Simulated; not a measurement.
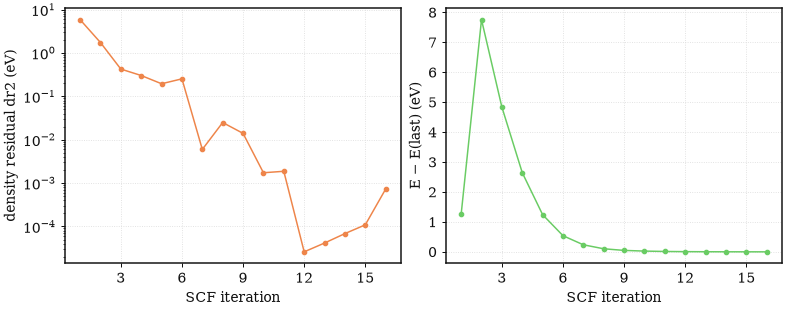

Figure. SCF iterations of a calculation: density residual dr2, Harris–Foulkes energy less its last value. The run: EuMg2Sb2 (P-3m1, 5 atoms in the cell), by DFT PBE, spin-orbit coupling, plane waves, PAW; cutoff 420 eV, 8×8×4 k-mesh, Gaussian smearing of 0.05 eV.

It was still iterating, at step 16, when the time limit ended it. The residual wanders between about 2.6 × 10⁻⁵ and 1.9 × 10⁻³ over the last 7 steps, with no lasting fall. The program keeps the magnetisation out of the quasi-Newton mixer until iteration 14 and then restarts the mixer with it. The residual starts near 6 and ends near 7 × 10⁻⁴ eV.

Cost: the PBE single point with spin-orbit coupling behind this was stopped at its time limit after 3.5 min of wall time on 4 threads of Arm Neoverse V2. Shared host; development build.
